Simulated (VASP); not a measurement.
Run report: Mg, core levels calculation (part 1 of 3)

System: Mg (36 atoms in the cell).
Method: Kohn-Sham DFT of a periodic cell, PBEsol, VASP PAW PBE potentials, recommended, no spin polarisation (VASP 6.6.1).

The structure derives from an entry of the Crystallography Open Database.

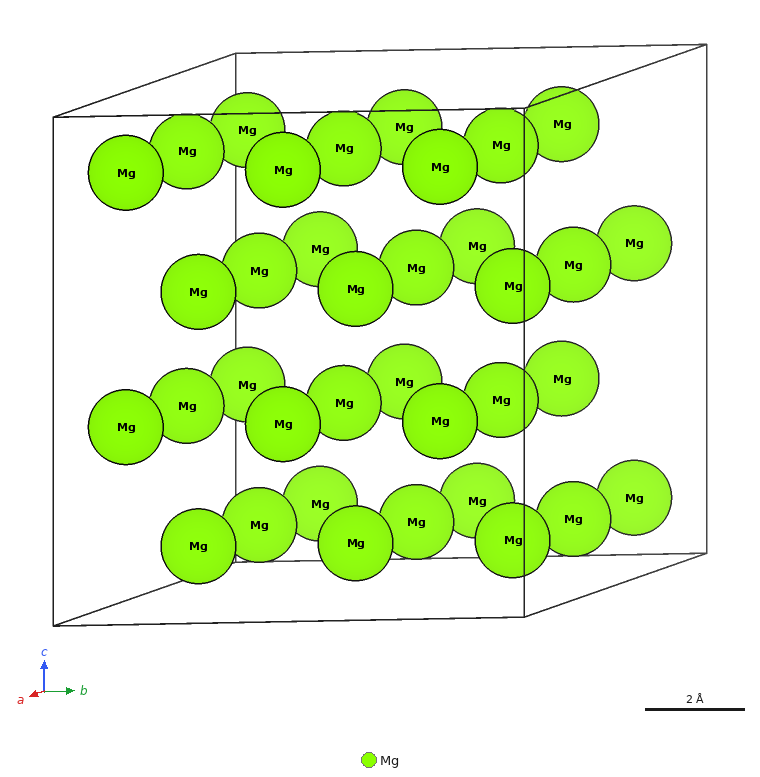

Fig. 1: The input geometry (spheres-only view of the cell of the calculation, seen slightly off an axis).

### INCAR
```
PREC     = Accurate       # precision mode
ENCUT    = 520            # plane-wave cutoff, eV
EDIFF    = 1E-6           # SCF threshold, eV
ISMEAR   = 1              # smearing method
SIGMA    = 0.1            # smearing width, eV
LREAL    = False          # projectors in reciprocal space
LASPH    = True           # aspherical terms in the spheres
NELM     = 100            # most SCF steps
ALGO     = Normal         # electronic algorithm
ISIF     = 2              # what is computed and relaxed
LWAVE    = False          # write WAVECAR
LCHARG   = False          # write CHGCAR
GGA      = PS             # functional
ICORELEVEL= 2            
CLNT     = 1            
CLN      = 2            
CLL      = 1            
CLZ      = 1            
NELECT   = 73.0         
KPAR     = 8
```

### KPOINTS
```
Automatic mesh
0
Gamma
  4 4 3
```

### POSCAR
```
Mg
1.0
    9.6279000000      0.0000000000      0.0000000000
   -4.8139500000      8.3380059850      0.0000000000
    0.0000000000      0.0000000000     10.4206000000
Mg Mg
1 35
Direct
    0.1111111111      0.2222222222      0.1250000000
    0.1111111111      0.2222222222      0.6250000000
    0.1111111111      0.5555555556      0.1250000000
    0.1111111111      0.5555555556      0.6250000000
    0.1111111111      0.8888888889      0.1250000000
    0.1111111111      0.8888888889      0.6250000000
    0.4444444444      0.2222222222      0.1250000000
    0.4444444444      0.2222222222      0.6250000000
    0.4444444444      0.5555555556      0.1250000000
    0.4444444444      0.5555555556      0.6250000000
    0.4444444444      0.8888888889      0.1250000000
    0.4444444444      0.8888888889      0.6250000000
    0.7777777778      0.2222222222      0.1250000000
    0.7777777778      0.2222222222      0.6250000000
    0.7777777778      0.5555555556      0.1250000000
    0.7777777778      0.5555555556      0.6250000000
    0.7777777778      0.8888888889      0.1250000000
    0.7777777778      0.8888888889      0.6250000000
    0.2222222222      0.1111111111      0.3750000000
    0.2222222222      0.1111111111      0.8750000000
    0.2222222222      0.4444444444      0.3750000000
    0.2222222222      0.4444444444      0.8750000000
    0.2222222222      0.7777777778      0.3750000000
    0.2222222222      0.7777777778      0.8750000000
    0.5555555556      0.1111111111      0.3750000000
    0.5555555556      0.1111111111      0.8750000000
    0.5555555556      0.4444444444      0.3750000000
    0.5555555556      0.4444444444      0.8750000000
    0.5555555556      0.7777777778      0.3750000000
    0.5555555556      0.7777777778      0.8750000000
    0.8888888889      0.1111111111      0.3750000000
    0.8888888889      0.1111111111      0.8750000000
    0.8888888889      0.4444444444      0.3750000000
    0.8888888889      0.4444444444      0.8750000000
    0.8888888889      0.7777777778      0.3750000000
    0.8888888889      0.7777777778      0.8750000000
```

Run on 8 threads of Intel Xeon @ 2.50GHz (Skylake/Cascade Lake), 160 GiB of memory available, shared host.

Run as:
```bash
cat potpaw_PBE.64/Mg/POTCAR potpaw_PBE.64/Mg/POTCAR > POTCAR
mpirun -np 8 vasp_std > vasp.out
```

### OSZICAR
```
N       E                     dE             d eps       ncg     rms          rms(c)
DAV:   1     0.759172453480E+02    0.75917E+02   -0.21216E+04   880   0.968E+02
DAV:   2    -0.522394795470E+02   -0.12816E+03   -0.12062E+03  1000   0.102E+02
DAV:   3    -0.602719950080E+02   -0.80325E+01   -0.76574E+01  1128   0.199E+01
DAV:   4    -0.604901166752E+02   -0.21812E+00   -0.21625E+00  1064   0.341E+00
DAV:   5    -0.604941904001E+02   -0.40737E-02   -0.40722E-02  1158   0.559E-01    0.556E+00
DAV:   6    -0.582154078271E+02    0.22788E+01   -0.49094E+00   937   0.631E+00    0.287E+00
DAV:   7    -0.582823109345E+02   -0.66903E-01   -0.38492E+00  1033   0.449E+00    0.157E+00
DAV:   8    -0.582236942943E+02    0.58617E-01   -0.19166E-01   950   0.115E+00    0.910E-01
DAV:   9    -0.581987638476E+02    0.24930E-01   -0.25494E-02  1048   0.523E-01    0.868E-02
DAV:  10    -0.581979981491E+02    0.76570E-03   -0.21248E-03  1005   0.125E-01    0.351E-02
DAV:  11    -0.581980272906E+02   -0.29142E-04   -0.41981E-04  1088   0.594E-02    0.144E-02
DAV:  12    -0.581980259449E+02    0.13457E-05   -0.37171E-05   957   0.147E-02    0.282E-03
DAV:  13    -0.581980279461E+02   -0.20012E-05   -0.48288E-06  1000   0.596E-03    0.102E-03
DAV:  14    -0.581980277756E+02    0.17053E-06   -0.25432E-07   566   0.135E-03
   1 F= -.58198028E+02 E0= -.58197610E+02  d E =-.125435E-02
```

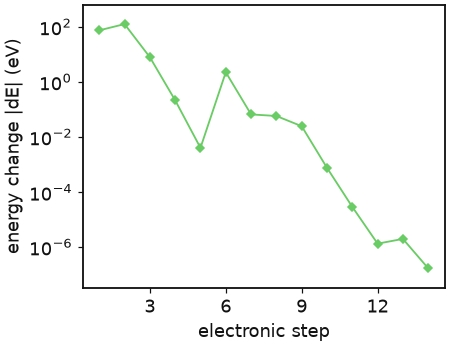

Fig. 2: Convergence of the self-consistent field: energy change |dE| against the electronic step. It takes 14 electronic steps. The density is held fixed in the first few steps, and dE rises again when its update begins.

### Parts of OUTCAR
```
PREC = Accurate
   ENCUT = 520
   EDIFF = 1E-6
   ISMEAR = 1
   LREAL = False
   LASPH = True
   NELM = 100
   ISIF = 2
   GGA = PS
   NELECT = 73.0

 ion  position               nearest neighbor table
   1  0.111  0.222  0.125-  21 3.20  22 3.20  19 3.20  20 3.20  31 3.20  32 3.20   5 3.21  17 3.21
                             7 3.21  13 3.21   9 3.21   3 3.21
   2  0.111  0.222  0.625-  21 3.20  22 3.20  19 3.20  20 3.20  31 3.20  32 3.20   6 3.21  18 3.21
                             8 3.21  14 3.21  10 3.21   4 3.21
   3  0.111  0.556  0.125-  23 3.20  24 3.20  33 3.20  34 3.20  21 3.20  22 3.20   5 3.21  11 3.21
                             9 3.21  15 3.21  13 3.21   1 3.21
   4  0.111  0.556  0.625-  23 3.20  24 3.20  33 3.20  34 3.20  21 3.20  22 3.20   6 3.21  12 3.21
                            10 3.21  16 3.21  14 3.21   2 3.21
   5  0.111  0.889  0.125-  19 3.20  20 3.20  23 3.20  24 3.20  35 3.20  36 3.20   3 3.21   7 3.21
                            15 3.21   1 3.21  11 3.21  17 3.21
   6  0.111  0.889  0.625-  19 3.20  20 3.20  23 3.20  24 3.20  35 3.20  36 3.20   4 3.21   8 3.21
                            16 3.21   2 3.21  12 3.21  18 3.21
   7  0.444  0.222  0.125-  27 3.20  28 3.20  19 3.20  20 3.20  25 3.20  26 3.20   5 3.21  11 3.21
                             1 3.21   9 3.21  15 3.21  13 3.21
   8  0.444  0.222  0.625-  27 3.20  28 3.20  19 3.20  20 3.20  25 3.20  26 3.20   6 3.21  12 3.21
                             2 3.21  10 3.21  16 3.21  14 3.21
   9  0.444  0.556  0.125-  29 3.20  30 3.20  21 3.20  22 3.20  27 3.20  28 3.20  11 3.21   3 3.21
                             1 3.21  17 3.21   7 3.21  15 3.21
  10  0.444  0.556  0.625-  29 3.20  30 3.20  21 3.20  22 3.20  27 3.20  28 3.20  12 3.21   4 3.21
                             2 3.21  18 3.21   8 3.21  16 3.21
  11  0.444  0.889  0.125-  25 3.20  26 3.20  23 3.20  24 3.20  29 3.20  30 3.20   3 3.21   9 3.21
                             7 3.21   5 3.21  13 3.21  17 3.21
  12  0.444  0.889  0.625-  25 3.20  26 3.20  23 3.20  24 3.20  29 3.20  30 3.20   4 3.21  10 3.21
                             8 3.21   6 3.21  14 3.21  18 3.21
  13  0.778  0.222  0.125-  33 3.20  34 3.20  25 3.20  26 3.20  31 3.20  32 3.20  17 3.21   1 3.21
                            11 3.21   3 3.21  15 3.21   7 3.21
  14  0.778  0.222  0.625-  33 3.20  34 3.20  25 3.20  26 3.20  31 3.20  32 3.20  18 3.21   2 3.21
                            12 3.21   4 3.21  16 3.21   8 3.21
  15  0.778  0.556  0.125-  35 3.20  36 3.20  27 3.20  28 3.20  33 3.20  34 3.20  17 3.21   5 3.21
                             3 3.21  13 3.21   7 3.21   9 3.21
  16  0.778  0.556  0.625-  35 3.20  36 3.20  27 3.20  28 3.20  33 3.20  34 3.20  18 3.21   6 3.21
                             4 3.21  14 3.21   8 3.21  10 3.21
  17  0.778  0.889  0.125-  31 3.20  32 3.20  29 3.20  30 3.20  35 3.20  36 3.20  15 3.21  13 3.21
                             1 3.21   5 3.21   9 3.21  11 3.21
  18  0.778  0.889  0.625-  31 3.20  32 3.20  29 3.20  30 3.20  35 3.20  36 3.20  16 3.21  14 3.21
                             2 3.21   6 3.21  10 3.21  12 3.21
  19  0.222  0.111  0.375-   5 3.20   6 3.20   7 3.20   8 3.20   1 3.20   2 3.20  21 3.21  23 3.21
                            35 3.21  31 3.21  27 3.21  25 3.21
  20  0.222  0.111  0.875-   5 3.20   6 3.20   7 3.20   8 3.20   1 3.20   2 3.20  22 3.21  24 3.21
                            36 3.21  32 3.21  28 3.21  26 3.21
  21  0.222  0.444  0.375-   1 3.20   2 3.20   9 3.20  10 3.20   3 3.20   4 3.20  19 3.21  31 3.21
                            33 3.21  23 3.21  29 3.21  27 3.21
  22  0.222  0.444  0.875-   1 3.20   2 3.20   9 3.20  10 3.20   3 3.20   4 3.20  20 3.21  32 3.21
                            34 3.21  24 3.21  30 3.21  28 3.21
  23  0.222  0.778  0.375-   3 3.20   4 3.20  11 3.20  12 3.20   5 3.20   6 3.20  19 3.21  35 3.21
                            33 3.21  25 3.21  21 3.21  29 3.21
  24  0.222  0.778  0.875-   3 3.20   4 3.20  11 3.20  12 3.20   5 3.20   6 3.20  20 3.21  36 3.21
                            34 3.21  26 3.21  22 3.21  30 3.21
  25  0.556  0.111  0.375-  11 3.20  12 3.20  13 3.20  14 3.20   7 3.20   8 3.20  27 3.21  33 3.21
                            29 3.21  31 3.21  23 3.21  19 3.21
  26  0.556  0.111  0.875-  11 3.20  12 3.20  13 3.20  14 3.20   7 3.20   8 3.20  28 3.21  34 3.21
                            30 3.21  32 3.21  24 3.21  20 3.21
  27  0.556  0.444  0.375-   7 3.20   8 3.20  15 3.20  16 3.20   9 3.20  10 3.20  25 3.21  33 3.21
                            35 3.21  19 3.21  29 3.21  21 3.21
  28  0.556  0.444  0.875-   7 3.20   8 3.20  15 3.20  16 3.20   9 3.20  10 3.20  26 3.21  34 3.21
                            36 3.21  20 3.21  30 3.21  22 3.21
  29  0.556  0.778  0.375-   9 3.20  10 3.20  17 3.20  18 3.20  11 3.20  12 3.20  31 3.21  25 3.21
                            35 3.21  21 3.21  27 3.21  23 3.21
  30  0.556  0.778  0.875-   9 3.20  10 3.20  17 3.20  18 3.20  11 3.20  12 3.20  32 3.21  26 3.21
                            36 3.21  22 3.21  28 3.21  24 3.21
  31  0.889  0.111  0.375-  17 3.20  18 3.20  13 3.20  14 3.20   1 3.20   2 3.20  33 3.21  29 3.21
                            21 3.21  35 3.21  25 3.21  19 3.21
  32  0.889  0.111  0.875-  17 3.20  18 3.20  13 3.20  14 3.20   1 3.20   2 3.20  34 3.21  30 3.21
                            22 3.21  36 3.21  26 3.21  20 3.21
  33  0.889  0.444  0.375-  13 3.20  14 3.20   3 3.20   4 3.20  15 3.20  16 3.20  25 3.21  31 3.21
                            27 3.21  21 3.21  23 3.21  35 3.21
  34  0.889  0.444  0.875-  13 3.20  14 3.20   3 3.20   4 3.20  15 3.20  16 3.20  26 3.21  32 3.21
                            28 3.21  22 3.21  24 3.21  36 3.21
  35  0.889  0.778  0.375-  15 3.20  16 3.20   5 3.20   6 3.20  17 3.20  18 3.20  19 3.21  31 3.21
                            29 3.21  23 3.21  27 3.21  33 3.21
  36  0.889  0.778  0.875-  15 3.20  16 3.20   5 3.20   6 3.20  17 3.20  18 3.20  20 3.21  32 3.21
                            30 3.21  24 3.21  28 3.21  34 3.21

  LATTYP: Found a hexagonal cell.
 ALAT       =     9.6279000000
 C/A-ratio  =     1.0823336345

  Lattice vectors:

 A1 = (   9.6279000000,   0.0000000000,   0.0000000000)
 A2 = (  -4.8139500000,   8.3380059850,   0.0000000000)
 A3 = (   0.0000000000,   0.0000000000,  10.4206000000)

Analysis of symmetry for initial positions (statically):
=====================================================================
 Subroutine PRICEL returns:
 Original cell was already a primitive cell.

 Routine SETGRP: Setting up the symmetry group for a
 hexagonal supercell.

 Subroutine GETGRP returns: Found 12 space group operations
 (whereof  2 operations were pure point group operations)
 out of a pool of 24 trial point group operations.

The static configuration has the point symmetry C_1h.
 The point group associated with its full space group is D_3h.

Analysis of symmetry for dynamics (positions and initial velocities):
=====================================================================
 Subroutine PRICEL returns:
 Original cell was already a primitive cell.

 Routine SETGRP: Setting up the symmetry group for a
 hexagonal supercell.

 Subroutine GETGRP returns: Found 12 space group operations
 (whereof  2 operations were pure point group operations)
 out of a pool of 24 trial point group operations.

The dynamic configuration has the point symmetry C_1h.
 The point group associated with its full space group is D_3h.

 Subroutine INISYM returns: Found 12 space group operations
 (whereof  2 operations are pure point group operations),
 and found     1 'primitive' translations

----------------------------------------------------------------------------------------

                                     Primitive cell

  volume of cell :     836.5396

  direct lattice vectors                    reciprocal lattice vectors
     9.627900000  0.000000000  0.000000000     0.103864810  0.059966376  0.000000000
    -4.813950000  8.338005985  0.000000000     0.000000000  0.119932752  0.000000000
     0.000000000  0.000000000 10.420600000     0.000000000  0.000000000  0.095963764

  length of vectors
     9.627900000  9.627900000 10.420600000     0.119932752  0.119932752  0.095963764

  position of ions in fractional coordinates (direct lattice)
     0.111111111  0.222222222  0.125000000
     0.111111111  0.222222222  0.625000000
     0.111111111  0.555555556  0.125000000
     0.111111111  0.555555556  0.625000000
     0.111111111  0.888888889  0.125000000
     0.111111111  0.888888889  0.625000000
     0.444444444  0.222222222  0.125000000
     0.444444444  0.222222222  0.625000000
     0.444444444  0.555555556  0.125000000
     0.444444444  0.555555556  0.625000000
     0.444444444  0.888888889  0.125000000
     0.444444444  0.888888889  0.625000000
     0.777777778  0.222222222  0.125000000
     0.777777778  0.222222222  0.625000000
     0.777777778  0.555555556  0.125000000
     0.777777778  0.555555556  0.625000000
     0.777777778  0.888888889  0.125000000
     0.777777778  0.888888889  0.625000000
     0.222222222  0.111111111  0.375000000
     0.222222222  0.111111111  0.875000000
     0.222222222  0.444444444  0.375000000
     0.222222222  0.444444444  0.875000000
     0.222222222  0.777777778  0.375000000
     0.222222222  0.777777778  0.875000000
     0.555555556  0.111111111  0.375000000
     0.555555556  0.111111111  0.875000000
     0.555555556  0.444444444  0.375000000
     0.555555556  0.444444444  0.875000000
     0.555555556  0.777777778  0.375000000
     0.555555556  0.777777778  0.875000000
     0.888888889  0.111111111  0.375000000
     0.888888889  0.111111111  0.875000000
     0.888888889  0.444444444  0.375000000
     0.888888889  0.444444444  0.875000000
     0.888888889  0.777777778  0.375000000
     0.888888889  0.777777778  0.875000000
```

Time and hardware: the VASP run behind this (36 atoms in its input) took 3 min of wall time on 8 MPI ranks of Intel Xeon Platinum 8175M (Skylake/Cascade Lake). The machine was shared with other jobs, which can slow a run.
